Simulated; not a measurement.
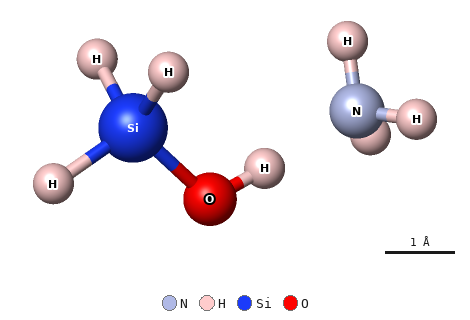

**Figure 1.** The structure as given in the input (ball-and-stick view, seen at a tilt).

**Run report: SiNH7O, geometry relaxation**

System: SiNH7O, SMILES N.[SiH3]O.
Method: RKS PBE0-D4/def2-TZVP.

Figures and captions count atoms from 1; the log counts them from 0 in places.

Input file
```yaml
crystal:
  periodic: [false, false, false]
  atoms:
    - {symbol: N, position_ang: [0.130324, 0.396806, -1.876009]}
    - {symbol: H, position_ang: [-0.860029, 0.147458, -2.003213]}
    - {symbol: H, position_ang: [0.219959, 1.378527, -2.172958]}
    - {symbol: H, position_ang: [0.655666, -0.160797, -2.563681]}
    - {symbol: Si, position_ang: [-0.181301, -0.375790, 1.764341]}
    - {symbol: O, position_ang: [1.038243, -0.032986, 0.689239]}
    - {symbol: H, position_ang: [0.447587, -0.695863, 3.091913]}
    - {symbol: H, position_ang: [-1.149778, 0.772879, 1.973109]}
    - {symbol: H, position_ang: [-1.029262, -1.564813, 1.351661]}
    - {symbol: H, position_ang: [0.728590, 0.134678, -0.254302]}
basis:
  gaussian: {orbitals: def2-TZVP}
hamiltonian: {xc: pbe0, dispersion: d4}
relax: {f_tol: 0.005, max_steps: 200}
```

Hardware: 4 threads of Intel Xeon @ 2.90GHz, 163 GiB of memory available, shared host.

Launch command:
```bash
dft run in.yaml --threads 4 --pin off --events-out ev --progress --plain --max-ram 9574MiB
```

Log
```
Functional definition: PBE0
  name "PBE0"
  cite "Adamo & Barone, J. Chem. Phys. 110, 6158 (1999) doi:10.1063/1.478522"
  cite "Perdew, Burke & Ernzerhof, Phys. Rev. Lett. 77, 3865 (1996) doi:10.1103/PhysRevLett.77.3865"
  parent pbe
  parameter a = 0.25
  parameter kappa = 0.804
  parameter beta = 0.06672455060314922
  exchange = (1 - a)*pbe_x(kappa = kappa, mu = beta*pi^2/3) + a*exact_x
  correlation = pbe_c(beta = beta)
882 factors; their error is unknown
mean field evaluation 1: about -11516.1790 eV, gradient 7.0e1 eV
mean field evaluation 2: about -11503.5168 eV, gradient 1.0e2 eV
mean field evaluation 4: about -11524.2946 eV, gradient 6.2e0 eV
mean field evaluation 8: about -11524.3610 eV, gradient 2.2e-2 eV
mean field evaluation 16: about -11524.3959 eV, gradient 6.9e-5 eV
mean field -11524.39585046 eV, -423.5137359883 hartree, gradient 6.9e-5 eV, S^2 0.000000; 0 other end points of the search recorded, 0 dependent functions left out
the calculation of the forces begins
reference -11524.39588192 eV, -423.5137371445 hartree; 18, 18 occupied and 123, 123 virtual orbitals, 882 factors
relax step   1: F+E_penalty+E_count = -11524.49647174 eV  Δ(F+E_penalty+E_count) = +0.000e0 eV  max|allowed force component| = 9.919e-1 eV/Å  Δτ_max = 0.0000 Å  (24 SCF iters, accepted)
these checks for a lower state are left out or cut short: starts, cluster_reference, orbital_swaps, neighbouring_geometries, increment
882 factors; their error is unknown
mean field -11524.44407238 eV, -423.5155081110 hartree, gradient 1.8e-5 eV, S^2 0.000000; 0 other end points of the search recorded, 0 dependent functions left out
the calculation of the forces begins
reference -11524.44410368 eV, -423.5155092613 hartree; 18, 18 occupied and 123, 123 virtual orbitals, 882 factors
relax step   2: F+E_penalty+E_count = -11524.54422620 eV  Δ(F+E_penalty+E_count) = -4.775e-2 eV  max|allowed force component| = 5.320e-1 eV/Å  Δτ_max = 0.0460 Å  (30 SCF iters, accepted)
these checks for a lower state are left out or cut short: starts, cluster_reference, orbital_swaps, neighbouring_geometries, increment
882 factors; their error is unknown
mean field -11524.45535258 eV, -423.5159226509 hartree, gradient 1.8e-5 eV, S^2 0.000000; 0 other end points of the search recorded, 0 dependent functions left out
the calculation of the forces begins
reference -11524.45538379 eV, -423.5159237980 hartree; 18, 18 occupied and 123, 123 virtual orbitals, 882 factors
relax step   3: F+E_penalty+E_count = -11524.55509562 eV  Δ(F+E_penalty+E_count) = -1.087e-2 eV  max|allowed force component| = 1.327e-1 eV/Å  Δτ_max = 0.0255 Å  (30 SCF iters, accepted)
these checks for a lower state are left out or cut short: starts, cluster_reference, orbital_swaps, neighbouring_geometries, increment
882 factors; their error is unknown
mean field evaluation 32: about -11524.4217 eV, gradient 5.4e-3 eV
mean field -11524.45603997 eV, -423.5159479119 hartree, gradient 1.7e-5 eV, S^2 0.000000; 0 other end points of the search recorded, 0 dependent functions left out
the calculation of the forces begins
reference -11524.45607112 eV, -423.5159490566 hartree; 18, 18 occupied and 123, 123 virtual orbitals, 882 factors
relax step   4: F+E_penalty+E_count = -11524.55565140 eV  Δ(F+E_penalty+E_count) = -5.558e-4 eV  max|allowed force component| = 1.420e-1 eV/Å  Δτ_max = 0.0179 Å  (30 SCF iters, accepted)
these checks for a lower state are left out or cut short: starts, cluster_reference, orbital_swaps, neighbouring_geometries, increment
882 factors; their error is unknown
mean field -11524.45808379 eV, -423.5160230210 hartree, gradient 1.7e-5 eV, S^2 0.000000; 0 other end points of the search recorded, 0 dependent functions left out
the calculation of the forces begins
reference -11524.45811501 eV, -423.5160241683 hartree; 18, 18 occupied and 123, 123 virtual orbitals, 882 factors
relax step   5: F+E_penalty+E_count = -11524.55705385 eV  Δ(F+E_penalty+E_count) = -1.402e-3 eV  max|allowed force component| = 5.854e-2 eV/Å  Δτ_max = 0.0254 Å  (30 SCF iters, accepted)
these checks for a lower state are left out or cut short: starts, cluster_reference, orbital_swaps, neighbouring_geometries, increment
882 factors; their error is unknown
mean field -11524.45911316 eV, -423.5160608498 hartree, gradient 1.7e-5 eV, S^2 0.000000; 0 other end points of the search recorded, 0 dependent functions left out
the calculation of the forces begins
reference -11524.45914440 eV, -423.5160619977 hartree; 18, 18 occupied and 123, 123 virtual orbitals, 882 factors
relax step   6: F+E_penalty+E_count = -11524.55788927 eV  Δ(F+E_penalty+E_count) = -8.354e-4 eV  max|allowed force component| = 1.494e-2 eV/Å  Δτ_max = 0.0319 Å  (29 SCF iters, accepted)
these checks for a lower state are left out or cut short: starts, cluster_reference, orbital_swaps, neighbouring_geometries, increment
882 factors; their error is unknown
mean field -11524.45982329 eV, -423.5160869465 hartree, gradient 1.7e-5 eV, S^2 0.000000; 0 other end points of the search recorded, 0 dependent functions left out
the calculation of the forces begins
reference -11524.45985459 eV, -423.5160880968 hartree; 18, 18 occupied and 123, 123 virtual orbitals, 882 factors
relax step   7: F+E_penalty+E_count = -11524.55819938 eV  Δ(F+E_penalty+E_count) = -3.101e-4 eV  max|allowed force component| = 1.775e-2 eV/Å  Δτ_max = 0.0372 Å  (29 SCF iters, accepted)
these checks for a lower state are left out or cut short: starts, cluster_reference, orbital_swaps, neighbouring_geometries, increment
882 factors; their error is unknown
mean field evaluation 64: about -11524.4601 eV, gradient 1.7e-5 eV
mean field -11524.46014817 eV, -423.5160988856 hartree, gradient 1.7e-5 eV, S^2 0.000000; 0 other end points of the search recorded, 0 dependent functions left out
the calculation of the forces begins
reference -11524.46017952 eV, -423.5161000377 hartree; 18, 18 occupied and 123, 123 virtual orbitals, 882 factors
relax step   8: F+E_penalty+E_count = -11524.55826422 eV  Δ(F+E_penalty+E_count) = -6.484e-5 eV  max|allowed force component| = 1.479e-2 eV/Å  Δτ_max = 0.0234 Å  (30 SCF iters, accepted)
these checks for a lower state are left out or cut short: starts, cluster_reference, orbital_swaps, neighbouring_geometries, increment
882 factors; their error is unknown
mean field -11524.46023331 eV, -423.5161020145 hartree, gradient 1.7e-5 eV, S^2 0.000000; 0 other end points of the search recorded, 0 dependent functions left out
the calculation of the forces begins
reference -11524.46026467 eV, -423.5161031671 hartree; 18, 18 occupied and 123, 123 virtual orbitals, 882 factors
relax step   9: F+E_penalty+E_count = -11524.55828489 eV  Δ(F+E_penalty+E_count) = -2.067e-5 eV  max|allowed force component| = 8.802e-3 eV/Å  Δτ_max = 0.0073 Å  (31 SCF iters, accepted)
these checks for a lower state are left out or cut short: starts, cluster_reference, orbital_swaps, neighbouring_geometries, increment
882 factors; their error is unknown
mean field -11524.46019575 eV, -423.5161006343 hartree, gradient 1.7e-5 eV, S^2 0.000000; 0 other end points of the search recorded, 0 dependent functions left out
the calculation of the forces begins
reference -11524.46022711 eV, -423.5161017864 hartree; 18, 18 occupied and 123, 123 virtual orbitals, 882 factors
relax step  10: F+E_penalty+E_count = -11524.55830119 eV  Δ(F+E_penalty+E_count) = -1.630e-5 eV  max|allowed force component| = 3.239e-3 eV/Å  Δτ_max = 0.0045 Å  (31 SCF iters, accepted)
882 factors; their error is unknown
mean field evaluation 96: about -11524.4602 eV, gradient 7.0e-5 eV
```

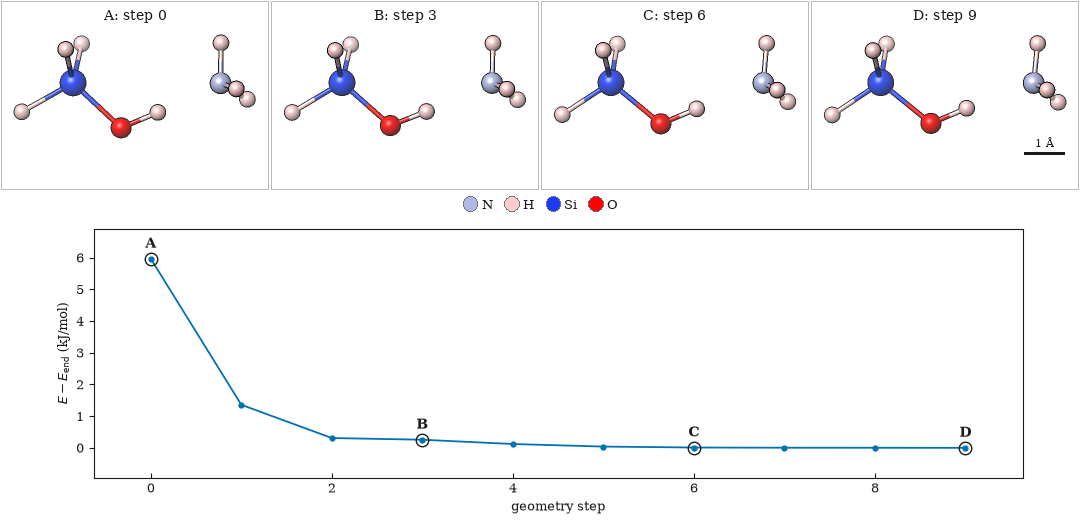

**Figure 2.** Frames of the relaxation (ball-and-stick view, seen on its broad side) above the curves, on which the letters mark them (the first geometry is step 0 here and step 1 in the log).

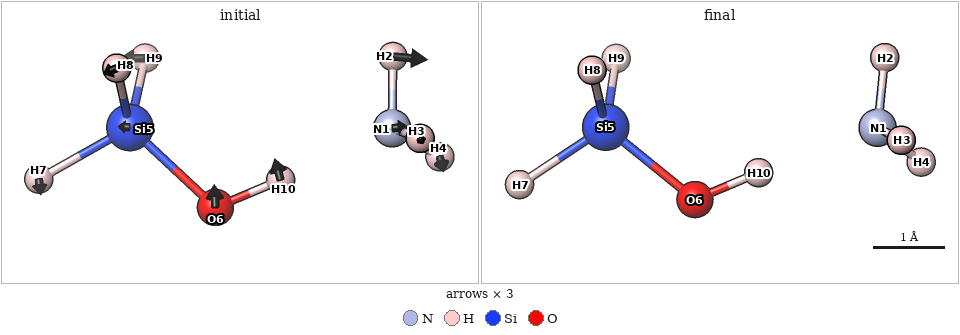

**Figure 3.** Before (left) and after (right) the relaxation, at one scale (ball-and-stick view, seen on its broad side). The black arrows give the displacements, magnified 3 times. Over 9 geometry steps the energy falls by 5.97 kJ/mol. The largest force component goes from 0.99 to 0.0032 eV/Å. H2 moves most after the best rigid fit: 0.17 Å. By element the largest moves are H 0.17 Å, O 0.12 Å, N 0.08 Å, Si 0.06 Å. Distances before and after: Si5–O6 1.662 → 1.630 Å, Si5–H8 1.517 → 1.494 Å, O6–H10 1.007 → 0.984 Å, Si5–H7 1.503 → 1.484 Å. Among the angles that change: Si5–O6–H10 114.5° → 118.3°. (Atoms are counted from 1 in the order of the input.)

```
mean field -11524.46019575 eV, -423.5161006343 hartree, gradient 6.9e-5 eV, S^2 0.000000; 1 other end points of the search recorded, 0 dependent functions left out
the calculation of the forces begins
reference -11524.46022711 eV, -423.5161017864 hartree; 18, 18 occupied and 123, 123 virtual orbitals, 882 factors
Total energy: -11524.55833254 eV, -423.5197070947 hartree
Atom 0 at     0.128278     0.415691    -1.952764 Å, force    -0.001850    -0.000406    -0.003239 eV/Å
Atom 1 at    -0.829615     0.165889    -2.167372 Å, force     0.002058     0.000221     0.001454 eV/Å
Atom 2 at     0.246652     1.394546    -2.184563 Å, force    -0.000265    -0.000044     0.000260 eV/Å
Atom 3 at     0.726752    -0.118060    -2.571692 Å, force    -0.000201     0.001074     0.001627 eV/Å
Atom 4 at    -0.191158    -0.391203     1.821302 Å, force     0.001157    -0.000192    -0.002191 eV/Å
Atom 5 at     0.930505    -0.075061     0.681211 Å, force    -0.002382    -0.001493     0.002487 eV/Å
Atom 6 at     0.524765    -0.669261     3.091423 Å, force     0.000574     0.000438    -0.000278 eV/Å
Atom 7 at    -1.125187     0.753241     2.041497 Å, force     0.000250     0.001339    -0.000662 eV/Å
Atom 8 at    -1.035943    -1.574803     1.479331 Å, force     0.000488    -0.000412    -0.000243 eV/Å
Atom 9 at     0.624950     0.099119    -0.238273 Å, force     0.000169    -0.000524     0.000785 eV/Å
Dipole moment:    -0.230314     0.158672    -0.846853 e Å
```

Trajectory as extended XYZ (Å, eV, eV/Å), 10 frames, from step=1 to step=10
```
10
Properties=species:S:1:pos:R:3:forces:R:3 step=1 energy=-11524.49647
N     0.1303    0.3968   -1.8760   -0.2562   0.1513  -0.8781
H    -0.8600    0.1475   -2.0032    0.5894   0.1401   0.1160
H     0.2200    1.3785   -2.1730   -0.0422  -0.5994   0.2223
H     0.6557   -0.1608   -2.5637   -0.2973   0.3260   0.4557
Si   -0.1813   -0.3758    1.7643    0.3483   0.0581  -0.1977
O     1.0382   -0.0330    0.6892   -0.9919  -0.0898  -0.0002
H     0.4476   -0.6959    3.0919   -0.1024   0.0833  -0.3181
H    -1.1498    0.7729    1.9731    0.2886  -0.2543  -0.1189
H    -1.0293   -1.5648    1.3517    0.2566   0.3096   0.0316
H     0.7286    0.1347   -0.2543    0.2070  -0.1249   0.6873
10
Properties=species:S:1:pos:R:3:forces:R:3 step=2 energy=-11524.54423
N     0.1260    0.3999   -1.8905   -0.1209   0.0594  -0.3988
H    -0.8519    0.1559   -2.0361    0.1735   0.0342   0.0651
H     0.2277    1.3721   -2.1757   -0.0020  -0.1677   0.1027
H     0.6636   -0.1547   -2.5543   -0.0735   0.0840   0.1707
Si   -0.1821   -0.3810    1.7827    0.2900   0.0924  -0.2919
O     1.0079   -0.0377    0.6962   -0.5320  -0.0605   0.0320
H     0.4630   -0.6922    3.0877   -0.0385   0.0178  -0.0774
H    -1.1299    0.7649    1.9695    0.0637  -0.0686   0.0100
H    -1.0130   -1.5531    1.3539    0.0572   0.0610   0.0476
H     0.6886    0.1260   -0.2333    0.1824  -0.0520   0.3401
10
Properties=species:S:1:pos:R:3:forces:R:3 step=3 energy=-11524.55510
N     0.1182    0.4024   -1.9087   -0.0152   0.0089  -0.0609
H    -0.8530    0.1587   -2.0614   -0.0251  -0.0130   0.0198
H     0.2273    1.3723   -2.1784    0.0117   0.0344   0.0177
H     0.6677   -0.1502   -2.5555    0.0286  -0.0257   0.0053
Si   -0.1841   -0.3808    1.7839    0.1098   0.0100  -0.0195
O     0.9982   -0.0432    0.7077   -0.1327  -0.0064  -0.0266
H     0.4601   -0.6902    3.0823    0.0161  -0.0073   0.0363
H    -1.1205    0.7638    1.9791   -0.0342   0.0128   0.0011
H    -1.0060   -1.5541    1.3665   -0.0353  -0.0148  -0.0039
H     0.6920    0.1213   -0.2154    0.0763   0.0009   0.0307
10
Properties=species:S:1:pos:R:3:forces:R:3 step=4 energy=-11524.55565
N     0.1262    0.4048   -1.9131    0.0193   0.0219  -0.0658
H    -0.8457    0.1589   -2.0503   -0.0715  -0.0258   0.0202
H     0.2278    1.3744   -2.1867    0.0195   0.0387   0.0136
H     0.6657   -0.1483   -2.5674    0.0405  -0.0262  -0.0046
Si   -0.1879   -0.3830    1.7899    0.0539   0.0256  -0.0987
O     0.9811   -0.0451    0.7027    0.0484  -0.0246   0.1420
H     0.4633   -0.6890    3.0854    0.0295  -0.0052   0.0298
H    -1.1244    0.7617    1.9865   -0.0354   0.0042   0.0141
H    -1.0096   -1.5583    1.3775   -0.0397  -0.0159   0.0122
H     0.7034    0.1239   -0.2244   -0.0645   0.0072  -0.0628
10
Properties=species:S:1:pos:R:3:forces:R:3 step=5 energy=-11524.55705
N     0.1262    0.4087   -1.9319   -0.0007  -0.0031   0.0014
H    -0.8459    0.1616   -2.0755    0.0077   0.0025  -0.0025
H     0.2345    1.3804   -2.1966    0.0018  -0.0052   0.0043
H     0.6775   -0.1458   -2.5761   -0.0007   0.0044   0.0085
Si   -0.1841   -0.3852    1.8011   -0.0585   0.0004  -0.0170
O     0.9753   -0.0474    0.7065    0.0324   0.0055  -0.0230
H     0.4767   -0.6895    3.0942    0.0150   0.0017  -0.0037
H    -1.1285    0.7538    2.0011    0.0008   0.0131   0.0195
H    -1.0174   -1.5567    1.3963    0.0016  -0.0205   0.0137
H     0.6856    0.1201   -0.2191    0.0006   0.0013  -0.0013
10
Properties=species:S:1:pos:R:3:forces:R:3 step=6 energy=-11524.55789
N     0.1266    0.4119   -1.9364    0.0065   0.0008  -0.0021
H    -0.8411    0.1645   -2.1050    0.0008   0.0010  -0.0033
H     0.2416    1.3846   -2.1941   -0.0010  -0.0016   0.0014
H     0.6952   -0.1398   -2.5676   -0.0012   0.0012   0.0008
Si   -0.1891   -0.3874    1.8046    0.0013  -0.0016   0.0149
O     0.9592   -0.0561    0.6956   -0.0018   0.0013  -0.0119
H     0.4963   -0.6818    3.0879   -0.0020  -0.0002  -0.0004
H    -1.1288    0.7541    2.0171    0.0002  -0.0022  -0.0007
H    -1.0247   -1.5666    1.4258    0.0011   0.0023   0.0011
H     0.6648    0.1168   -0.2277   -0.0039  -0.0010   0.0001
10
Properties=species:S:1:pos:R:3:forces:R:3 step=7 energy=-11524.55820
N     0.1282    0.4146   -1.9464   -0.0033  -0.0061  -0.0042
H    -0.8348    0.1676   -2.1415    0.0136   0.0051  -0.0023
H     0.2490    1.3898   -2.1917   -0.0037   0.0002  -0.0016
H     0.7139   -0.1307   -2.5677   -0.0064   0.0035   0.0032
Si   -0.1909   -0.3896    1.8145    0.0101  -0.0084   0.0062
O     0.9403   -0.0650    0.6856   -0.0134  -0.0025   0.0178
H     0.5161   -0.6755    3.0884   -0.0058   0.0039  -0.0062
H    -1.1291    0.7518    2.0352    0.0063  -0.0028  -0.0039
H    -1.0316   -1.5730    1.4589    0.0067   0.0092  -0.0015
H     0.6388    0.1101   -0.2350   -0.0041  -0.0020  -0.0075
10
Properties=species:S:1:pos:R:3:forces:R:3 step=8 energy=-11524.55826
N     0.1281    0.4168   -1.9524   -0.0063  -0.0100  -0.0051
H    -0.8312    0.1693   -2.1646    0.0148   0.0049   0.0007
H     0.2507    1.3937   -2.1901   -0.0024  -0.0008   0.0009
H     0.7245   -0.1235   -2.5677   -0.0064   0.0045   0.0027
Si   -0.1916   -0.3921    1.8210    0.0100   0.0074  -0.0022
O     0.9302   -0.0718    0.6819   -0.0077  -0.0051  -0.0002
H     0.5255   -0.6693    3.0910   -0.0058  -0.0047  -0.0056
H    -1.1263    0.7517    2.0432   -0.0023  -0.0047  -0.0022
H    -1.0344   -1.5767    1.4755    0.0044   0.0062   0.0056
H     0.6245    0.1019   -0.2378    0.0017   0.0024   0.0056
10
Properties=species:S:1:pos:R:3:forces:R:3 step=9 energy=-11524.55828
N     0.1282    0.4158   -1.9541   -0.0045  -0.0031  -0.0046
H    -0.8297    0.1678   -2.1715    0.0077   0.0019   0.0027
H     0.2491    1.3945   -2.1855   -0.0008  -0.0009  -0.0002
H     0.7275   -0.1191   -2.5713   -0.0025   0.0031   0.0035
Si   -0.1913   -0.3909    1.8228    0.0025  -0.0088  -0.0059
O     0.9284   -0.0743    0.6809   -0.0034   0.0011  -0.0006
H     0.5267   -0.6702    3.0915   -0.0004   0.0060  -0.0006
H    -1.1261    0.7529    2.0436    0.0017   0.0001   0.0017
H    -1.0349   -1.5758    1.4821   -0.0018   0.0023  -0.0007
H     0.6220    0.0995   -0.2384    0.0016  -0.0016   0.0047
10
Properties=species:S:1:pos:R:3:forces:R:3 step=10 energy=-11524.55830
N     0.1283    0.4157   -1.9528   -0.0018  -0.0004  -0.0032
H    -0.8296    0.1659   -2.1674    0.0021   0.0002   0.0015
H     0.2467    1.3945   -2.1846   -0.0003   0.0000   0.0003
H     0.7268   -0.1181   -2.5717   -0.0002   0.0011   0.0016
Si   -0.1912   -0.3912    1.8213    0.0012  -0.0002  -0.0022
O     0.9305   -0.0751    0.6812   -0.0024  -0.0015   0.0025
H     0.5248   -0.6693    3.0914    0.0006   0.0004  -0.0003
H    -1.1252    0.7532    2.0415    0.0003   0.0013  -0.0007
H    -1.0359   -1.5748    1.4793    0.0005  -0.0004  -0.0002
H     0.6250    0.0991   -0.2383    0.0002  -0.0005   0.0008
```

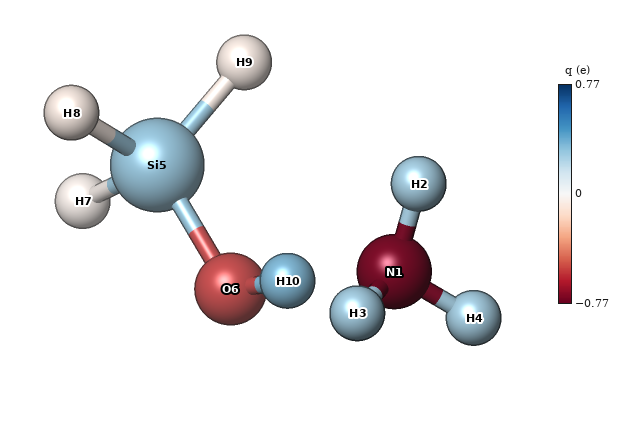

**Figure 4.** Mulliken charges, as the colour of each atom (ball-and-stick view, seen at a tilt; atoms are numbered from 1 in the order of the input; Mulliken charges depend strongly on the basis). By element: N −0.73, H −0.07 to +0.36, Si +0.32 and O −0.54 e.

Results in brief

- outcome: converged
- total energy: −11524.5583 eV
- mean-field energy: −11524.4602 eV
- dispersion energy: −0.0981 eV
- SCF solution under orbital rotations: stable
- largest force (length of the vector) at the end: 0.004 eV/Å
- dipole moment: 4.28 D
- wall time: 19 s (CPU time 64 s)
- peak memory: 0.26 GiB
